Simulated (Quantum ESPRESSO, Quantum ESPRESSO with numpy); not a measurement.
# RbBr: Seebeck coefficient, 900 K against p-type doping, fitted and tested on a withheld row

The database entry behind the starting cell differs from later determinations by our own check (about 0.5 % short), so it need not match the best structure at ambient conditions.

System: RbBr, 1 Rb and 1 Br in the cell, space group Fm-3m. Cell as run: a = 4.847, b = 4.847, c = 4.847 Å, angles 60.0, 60.0, 60.0°, 2 atoms. From the study “RbBr: band edges, effective masses and transport”.

Method: DFT PBE, scalar-relativistic, plane waves, PseudoDojo norm-conserving pseudopotentials (Quantum ESPRESSO 7.5). Settings shared by all rows: cutoff 46 Ry. The valence top is 3-fold degenerate, so holes have several branches whose masses depend on direction. Spin–orbit coupling, left out here, would split a branch off, which lowers the hole density of states and the p-type Seebeck coefficient. Semilocal functionals usually give gaps that are too small, and light masses that are too light along with them. Spin–orbit coupling is left out, which can shift and split bands of the heavier elements.

Mean of the diagonal.

Results; the value marked ? is withheld:

| p-type doping (cm⁻³) | Seebeck coefficient, 900 K (μV/K) |
| --- | --- |
| 1.000e17 | 1087.4 |
| 1.000e18 | 888.9 |
| 3.000e18 | 794.3 |
| 1.000e19 | 690.5 |
| 3.000e19 | ? |
| 1.000e20 | 492.3 |
| 3.000e20 | 398.0 |
| 1.000e21 | 295.5 |

What Seebeck coefficient, 900 K should the row at p-type doping = 3.000e19 cm⁻³ hold? Fit a suitable law to the other rows.

**Law.** For a non-degenerate semiconductor the Seebeck coefficient moves by (k/e) ln 10 = 198 μV/K for each decade of carriers, a straight line in log10 n. Only rows with |S| over 200 μV/K (a picked bound, near the onset of degeneracy) and past any maximum of |S| are used. In symbols, S = c0 + c1 log10 n, with Seebeck coefficient, 900 K in μV/K.

**Fit.** Least squares on 7 rows: the means are 19.1363 for log10 n and 663.843 for the value; the sums about the means are Sxx = 12.325 and Sxy = -2441.28. So c1 = Sxy/Sxx = -198.075 and c0 = 663.843 − c1 × 19.1363 = 4454.26.

| p-type doping (cm⁻³) | log10 n | computed | fit | computed − fit |
| --- | --- | --- | --- | --- |
| 1.000e17 | 17 | 1087.4 | 1086.99 | 0.41 |
| 1.000e18 | 18 | 888.9 | 888.91 | -0.01 |
| 3.000e18 | 18.477 | 794.3 | 794.43 | -0.13 |
| 1.000e19 | 19 | 690.5 | 690.84 | -0.34 |
| 1.000e20 | 20 | 492.3 | 492.76 | -0.46 |
| 3.000e20 | 20.477 | 398.0 | 398.28 | -0.28 |
| 1.000e21 | 21 | 295.5 | 294.69 | 0.81 |

The slope is -198 μV/K a decade, 100 % of the non-degenerate 198.

**Prediction.** At p-type doping = 3.000e19 cm⁻³, log10 n = 19.477, so the law predicts 596.35 μV/K. The computed value is 595.9 μV/K, 0.45 below the prediction (0.1 % of it). The row lies between fitted rows, so this is an interpolation. The miss is about equal to the rms residual of the fit, 0.42.

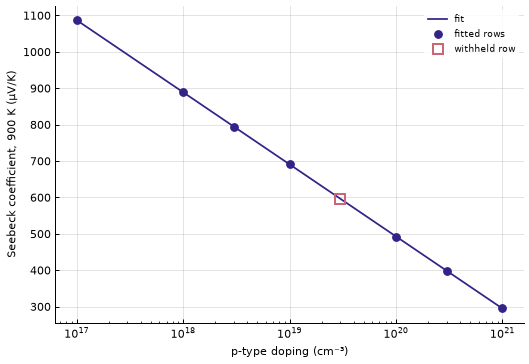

The rows, the fitted law and the withheld row.

Wall times in the study that this comes from, which may hold more runs than are used here (Quantum ESPRESSO's pw.x, PBE, RbBr, 2 atoms, cutoff 46 Ry), all on 4 MPI ranks of Intel Xeon Platinum 8559C (Emerald Rapids), shared host:

| run | k-mesh | dense mesh | wall time |
| --- | --- | --- | --- |
| SCF | 4×4×4 | – | 2.3 s |
| SCF | 6×6×6 | – | 3.4 s |
| states at fixed density | 16×16×16 | 16×16×16 | 14 s |
| bands at fixed density | – | – | 11 s |

Each time is that of one step. Some steps read the files of earlier runs, which need not all be listed here.

[Hosts, paths, dates, database ids (printed as entryN), source tags and the programs' standing remarks are cut or masked in the printed files.]
